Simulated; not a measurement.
# Electron bands of SnO₂

A slab with the composition SnO₂, 12.9 Å thick, with a = 3.187 Å and b = 6.701 Å in the plane. These bands were calculated with the PBE functional (a plane-wave cutoff of 650 eV and 10 × 4 × 1 k-points). Dots are the computed points. Zero is the top of the valence band.

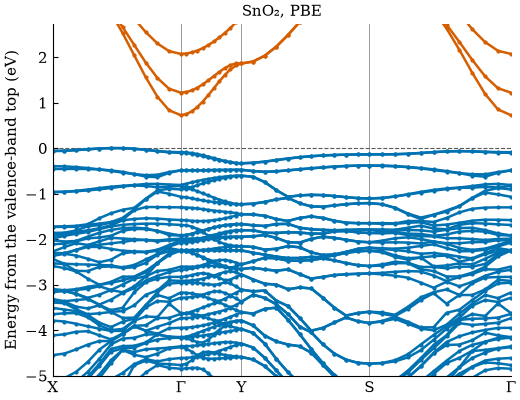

Along this path the valence-band top lies between X and Γ (about 45 % of the way from X) and the conduction-band bottom at Γ. That makes an indirect gap of 0.72 eV. Vertical transitions start at 0.81 eV, at Γ. Spin–orbit coupling is left out.

Run time: 2.7 min on 4 threads of Arm Neoverse V2, shared host (SCF and bands, PBE, SnO2, 24 atoms, k-mesh 10×4×1, cutoff 650 eV).
